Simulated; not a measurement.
**Ga2O3: single-point calculation**

The run: single-point calculation of Ga2O3 (C2/m, 10 atoms in the cell). Method and program: DFT PBEsol, scalar-relativistic, plane waves, PAW, no spin polarisation.

The structure derives from an entry of the Crystallography Open Database. Figures and captions count atoms from 1; the log counts them from 0 in places.

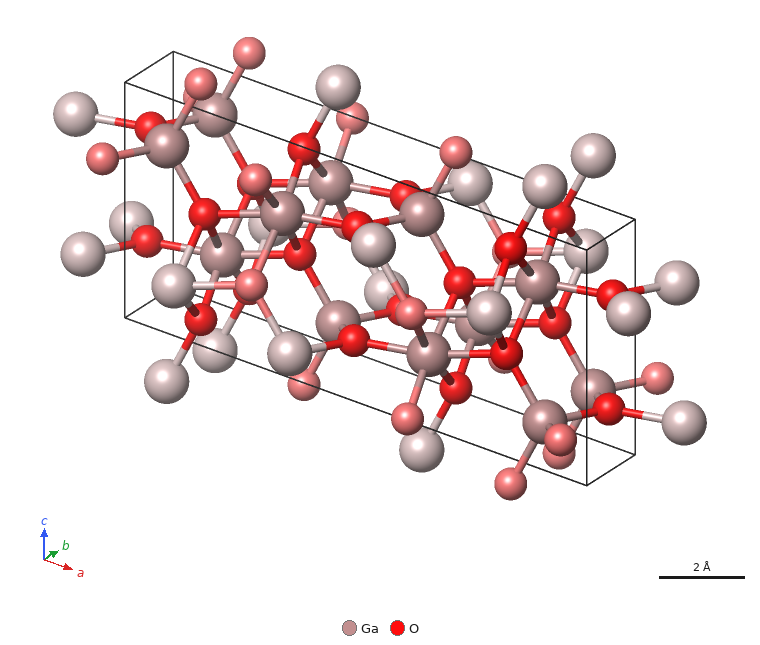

The structure as given in the input (ball-and-stick view of the cell 2 times as large as that of the calculation, set on its symmetry axes, seen slightly off an axis; neighbours outside the cell are drawn fainter). An atom can appear more than once, as a periodic image.

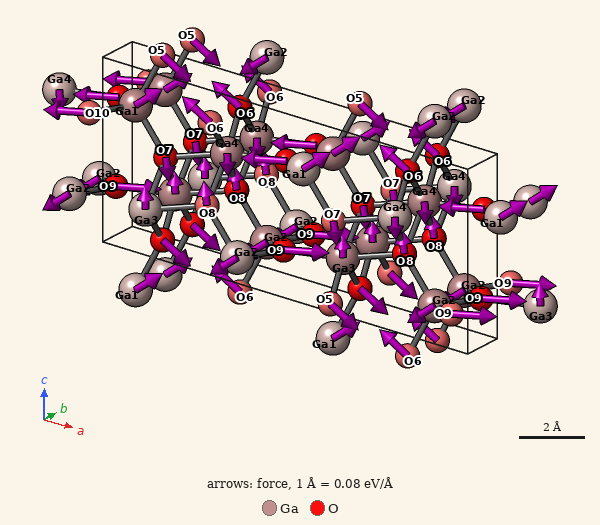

Forces on the atoms as pink arrows (ball-and-stick view of the cell 2 times as large as that of the calculation, set on its symmetry axes, seen slightly off an axis; neighbours outside the cell are drawn fainter; atoms are numbered from 1 in the order of the input). The largest act on O9, O10 (0.12 eV/Å); O5, O6 (0.10 eV/Å); Ga1, Ga2 (0.09 eV/Å); O7, O8 (0.06 eV/Å), among others. The geometry is not a stationary point of this energy.

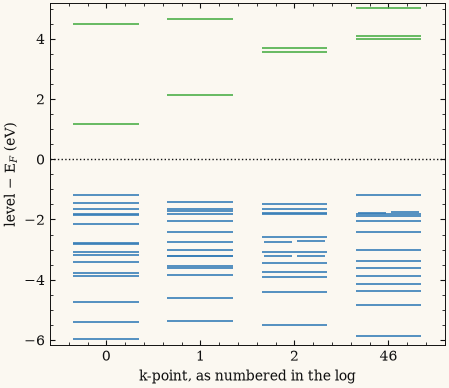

Kohn–Sham levels near the Fermi level (dotted) at the few k-points that the log prints; levels within 0.02 eV of each other stand side by side. Among these points the highest filled and lowest empty levels are 2.34 eV apart, which is the gap on the mesh.

The input and output of the run follow.

The input:
```yaml
crystal:
  lattice:
    - [6.107, -1.51855, 0.0]
    - [6.107, 1.51855, 0.0]
    - [-1.38599, 0.0, 5.63001]
  atoms:
    - { symbol: Ga, position: [0.0905, 0.0905, 0.7946] }
    - { symbol: Ga, position: [0.9095, 0.9095, 0.2054] }
    - { symbol: Ga, position: [0.65866, 0.65866, 0.31402] }
    - { symbol: Ga, position: [0.34134, 0.34134, 0.68598] }
    - { symbol: O, position: [0.1645, 0.1645, 0.1098] }
    - { symbol: O, position: [0.8355, 0.8355, 0.8902] }
    - { symbol: O, position: [0.1733, 0.1733, 0.5632] }
    - { symbol: O, position: [0.8267, 0.8267, 0.4368] }
    - { symbol: O, position: [0.4959, 0.4959, 0.2566] }
    - { symbol: O, position: [0.5041, 0.5041, 0.7434] }
basis:
  ecutwfc: 420
kpoints:
  mp_grid: { grid: [6, 6, 4] }
hamiltonian:
  xc: pbesol
scf:
  occupations: { method: gaussian, width: 0.1 }
output:
  forces: true
  stress: true
  eigenvalues: true
```

Launch command:
```bash
dft run input.yaml --threads 2 --pin off --max-ram 5120MiB --backend cpu --events-out ev --progress --plain --runs-dir out
```

Output:
```
basis.fft_grid_basis auto: the FFT boxes are laid along the combinations [[1, -1, 0], [0, 1, 0], [0, 0, 1]] of the cell's own vectors, 3.037, 6.293 and 5.798 Å long. The dense box has 24×45×40 points. Along the cell's own vectors, as sized, it would have 45×45×40, 1.88 times as many. Of the 4 symmetry operations that the crystal satisfies within crystal.symmetry.tolerance (time reversal apart; of a slab, those that keep its plane) the dense box along the cell's own vectors carries 4, and the one as laid loses 2 of those. basis.fft_grid_basis: typed keeps the cell's own vectors: state it where this run's energies or levels are differenced outside the engine with another run's, or held beside a run that keeps those vectors.
Engine: dft, x86_64-unknown-linux-gnu
Pseudopotentials: kind: paw
Pseudopotential: Ga, paw, valence charge 13, recommended cutoff 420 eV (normal), Ga.paw
Pseudopotential: O, paw, valence charge 6, recommended cutoff 420 eV (normal), O.paw
Functional definition: PBEsol
  exchange = pbesol_x
  correlation = pbesol_c
Crystal: 10 atoms, lattice volume = 104.423 Å³
Basis set: ecut = 420 eV, 2037 PW (Γ), FFT grids on a1−a2, a2, a3, exchange–correlation on 48×90×80 points (8 copies of the dense FFT grid, shifted against one another)
Bands: 54, of which v1, the nominal top of the filled ones, is band 44 counted from 1 (43 counted from 0)
Symmetry: 4 space group operations
Space group: C2/m (ITA 12), of the structure as read, at distance tolerance 4.7e-5 Å
k-points: 47 of 144
Non-local potential: Ga, projectors of the file, l = 0: 2, l = 1: 2, l = 2: 3, l = 3: 1
Non-local potential: O, projectors of the file, l = 0: 2, l = 1: 2, l = 2: 1
PAW form: soft (Blöchl's): semilocal exchange-correlation on the pseudo side does not see the compensation charge
PAW frozen core: Ga, regenerated for the run's functional, and the local potential with it (the file was generated under x = pbe(κ = 0.804, μ = 0.2195149727645171), c = pbe(β = 0.06672455060314922))
PAW frozen core: O, regenerated for the run's functional, and the local potential with it (the file was generated under x = pbe(κ = 0.804, μ = 0.2195149727645171), c = pbe(β = 0.06672455060314922))
PAW one-centre angular grid: Ga, 590 points (default); XC on 64 Gauss nodes
PAW one-centre angular grid: O, 110 points (default); XC on 64 Gauss nodes
Initial density: superposition of atomic densities (neutral atoms: chi_scale 0, normalization atom), corrected by the library's trained network
Initial wavefunctions: pseudopotential atomic-orbital guess
Functional: x = pbesol(κ = 0.804, μ = 0.12345679012345678), c = pbesol(β = 0.046)
SCF iter   1: F=—  HF=-18341.877943 eV  |F-HF|=—  |Δ(HF+E_count)|=         —  Δρ=1.64e-2  dr2=2.15e-1  ethr=1.77e-3  ⟨swp⟩=6.0  Hψ=9369  notcnv=0  defer=24
preconditioner: auto → Resta (q_TF=auto, 2.652 Å⁻¹)  ε∞=4.7  [insulator: Δε(μ)=2.208 eV  Ē_g=17.670 eV  σ=0.100 eV  W_gap=1.00  n_scr=34 (ndim 8)  ℏωp=34.1 eV  f_vac=0.014  D(μ)=0.00/eV (n_scr^D=0)  ε∞_Penn≈4.7]
SCF iter   2: F=—  HF=-18341.815201 eV  |F-HF|=—  |Δ(HF+E_count)|=   6.27e-2  Δρ=2.14e-3  dr2=2.72e-3  ethr=2.45e-4  ⟨swp⟩=2.0  Hψ=3892  notcnv=0  defer=182
SCF iter   3: F=—  HF=-18341.815263 eV  |F-HF|=—  |Δ(HF+E_count)|=   6.14e-5  Δρ=1.12e-3  dr2=8.62e-4  ethr=3.10e-6  ⟨swp⟩=2.2  Hψ=3601  notcnv=0  defer=90
automatic band count: iteration 3 solves 52 bands in place of 54: the levels show a gap, and the empty bands left out lie too high to hold charge; the band table lists the bands solved (type scf.n_extra_bands for more)
SCF iter   4: F=—  HF=-18341.815449 eV  |F-HF|=—  |Δ(HF+E_count)|=   1.87e-4  Δρ=4.37e-4  dr2=1.54e-4  ethr=9.79e-7  ⟨swp⟩=2.3  Hψ=4335  notcnv=0  defer=90
SCF iter   5: F=—  HF=-18341.815390 eV  |F-HF|=—  |Δ(HF+E_count)|=   5.90e-5  Δρ=1.12e-4  dr2=1.20e-5  ethr=1.76e-7  ⟨swp⟩=2.0  Hψ=4128  notcnv=0  defer=90
SCF iter   6: F=—  HF=-18341.815454 eV  |F-HF|=—  |Δ(HF+E_count)|=   6.38e-5  Δρ=1.97e-5  dr2=3.26e-7  ethr=1.36e-8  ⟨swp⟩=2.0  Hψ=4422  notcnv=0  defer=90
SCF iter   7: F=—  HF=-18341.815454 eV  |F-HF|=—  |Δ(HF+E_count)|=   5.65e-8  Δρ=1.33e-5  dr2=1.38e-7  ethr=1.14e-10  ⟨swp⟩=8.3  Hψ=10500  notcnv=0
SCF iter   8: F=-18341.815454 eV  HF=-18341.815454 eV  |F-HF|=2.04e-9  |Δ(HF+E_count)|=   4.42e-8  Δρ=3.37e-6  dr2=1.03e-8  ethr=1.14e-10  ⟨swp⟩=4.1  Hψ=8737  notcnv=0
SCF 1 converged in 8 iterations: F = -18341.815454 eV  dr2 = 1.03e-8
  greatest PAW one-centre occupation: 0.998 electrons in one spin orbital (limit 2), on the Ga atom at site 3 (counted from 0), in its partial waves of l = 2
SCF converged after 8 iterations
Free energy (F): -18341.815454 eV
Harris-Foulkes:  -18341.815454 eV  (|F-HF|=2.04e-9)
Internal energy: -18341.815454 eV  (E = F + TS)
E sigma→0 (E₀):  -18341.815454 eV
Fermi energy:    9.250664 eV
--- Per-component energies (eV) ---
  E_band       = -101.453903
  E_kinetic    = 1517.698339
  E_local      = -9084.099082  (includes V_loc(G=0)·N_el)
  E_nonlocal   = 2026.988468
  E_hartree    = 4073.157877
  E_xc         = -705.301399
  E_vxc        = -787.375152  (∫ρ·V_xc dr)
  E_paw        = -8749.164583  (= ΣΔE_a)
  E_vpaw       = -1920.998578  (= ΣTr[D̂ρ^β])
  E_aug_tail   = 0.014257  (compensation charges beyond the density's cutoff)
  E_ewald      = -7424.772969
  E_core_change = 3.663639  (= ΣΔE_core)
  E_smearing   = -0.000000  (= −TS)
  E_closure    = 0.000000  (closes the sum)
  Σ components = -18341.815454   (vs F -18341.815454, Δ=0.00e0)
--- Forces (eV/Å), atoms counted from 1 ---
  atom   1  Ga     0.05849852     0.00000000     0.06176992
  atom   2  Ga    -0.05849852     0.00000000    -0.06176992
  atom   3  Ga    -0.01649306     0.00000000     0.05632865
  atom   4  Ga     0.01649306     0.00000000    -0.05632865
  atom   5  O      0.08722143     0.00000000    -0.04392840
  atom   6  O     -0.08722143     0.00000000     0.04392840
  atom   7  O      0.02325244     0.00000000    -0.05894185
  atom   8  O     -0.02325244     0.00000000     0.05894185
  atom   9  O      0.11734321     0.00000000     0.02726649
  atom  10  O     -0.11734321     0.00000000    -0.02726649
  max |Σ_I F_I| component: 1.39e-17 eV/Å
--- Stress (GPa, compression-positive) ---
        2.545661       0.000000       0.043987
        0.000000       2.864433       0.000000
        0.043987       0.000000       2.063606
  P = ⅓ Tr σ = 2.4912 GPa (24.912 kbar)
--- Band table (eV; the first three rows and the last of 47) ---
  k-point 0: bands = ["-10.8230", "-9.6356", "-9.6048", "-9.4876", "-9.0027", "-8.9934", "-4.8433", "-4.8137", "-4.8080", "-4.7558", "-4.6271", "-4.6139", "-4.6117", "-4.5975", "-4.5443", "-4.4091", "-4.4077", "-4.4009", "-4.3653", "-4.3527", "-4.3289", "-4.3277", "-4.2697", "-4.1803", "-4.0231", "-3.9819", "1.0040", "2.0961", "3.2930", "3.8533", "4.4999", "5.3873", "5.4774", "5.8471", "6.0855", "6.1718", "6.4278", "6.4732", "7.1085", "7.4006", "7.4218", "7.6056", "7.7962", "8.0678", "10.4224", "13.7267", "14.7137", "14.7976", "15.7457", "16.7184", "17.4061", "17.4370"]
  k-point 1: bands = ["-10.7124", "-9.8368", "-9.6193", "-9.3970", "-9.0747", "-8.9464", "-4.8261", "-4.8155", "-4.8096", "-4.7523", "-4.7186", "-4.6478", "-4.5962", "-4.5733", "-4.5331", "-4.4319", "-4.4236", "-4.4043", "-4.3994", "-4.3411", "-4.3255", "-4.3093", "-4.2678", "-4.1434", "-4.1319", "-3.7883", "1.2819", "2.3607", "2.9861", "3.8891", "4.6432", "5.3948", "5.6417", "5.7100", "6.0303", "6.0542", "6.2270", "6.4885", "6.8431", "7.1852", "7.4392", "7.5172", "7.6096", "7.8166", "11.3672", "13.8994", "14.5563", "14.9308", "15.5948", "16.4969", "17.3112", "17.8128"]
  k-point 2: bands = ["-10.5374", "-10.0752", "-9.6291", "-9.3274", "-9.1044", "-8.9525", "-4.8166", "-4.8116", "-4.7960", "-4.7824", "-4.7281", "-4.7180", "-4.5728", "-4.5377", "-4.5376", "-4.4596", "-4.4578", "-4.4144", "-4.3751", "-4.3704", "-4.3238", "-4.2728", "-4.2664", "-4.1904", "-4.1038", "-3.6834", "1.9130", "2.1425", "2.9718", "3.7525", "4.8394", "5.3460", "5.5054", "5.7951", "6.0331", "6.0417", "6.1556", "6.5142", "6.5239", "6.6544", "7.4216", "7.4539", "7.5842", "7.7772", "12.8103", "12.9358", "14.7652", "15.2505", "15.7432", "15.7711", "17.8328", "17.9071"]
  k-point 46: bands = ["-10.4005", "-9.9851", "-9.8014", "-9.4622", "-9.1432", "-8.8868", "-4.8222", "-4.8214", "-4.8198", "-4.7941", "-4.7471", "-4.7468", "-4.6116", "-4.5652", "-4.5496", "-4.5360", "-4.4600", "-4.4556", "-4.3932", "-4.3914", "-4.3216", "-4.3122", "-4.2644", "-4.2338", "-3.7093", "-3.5222", "2.3266", "2.6168", "2.8151", "3.3758", "4.4104", "4.8612", "5.1055", "5.3635", "5.6351", "5.8819", "6.2384", "6.8301", "7.1961", "7.3771", "7.4452", "7.4754", "7.4878", "8.0783", "13.2305", "13.3421", "14.2808", "14.5833", "14.9418", "15.5768", "17.7127", "18.1945"]
```

Key numbers:

| quantity | value |
| --- | --- |
| outcome | converged |
| space group (tolerance 0.01 Å) | C2/m (12) |
| electrons treated | 88 |
| free energy | −18341.8155 eV |
| Fermi energy | 9.251 eV |
| gap on the k-point mesh | 2.34 eV |
| pressure | 2.49 GPa |
| largest force (length of the vector) | 0.120 eV/Å |
| hardware | 2 threads of Intel Xeon (Granite Rapids), 32 GiB of memory available, shared host |
| wall time | 3.9 s (CPU time 7.6 s) |
| peak memory | 0.57 GiB |
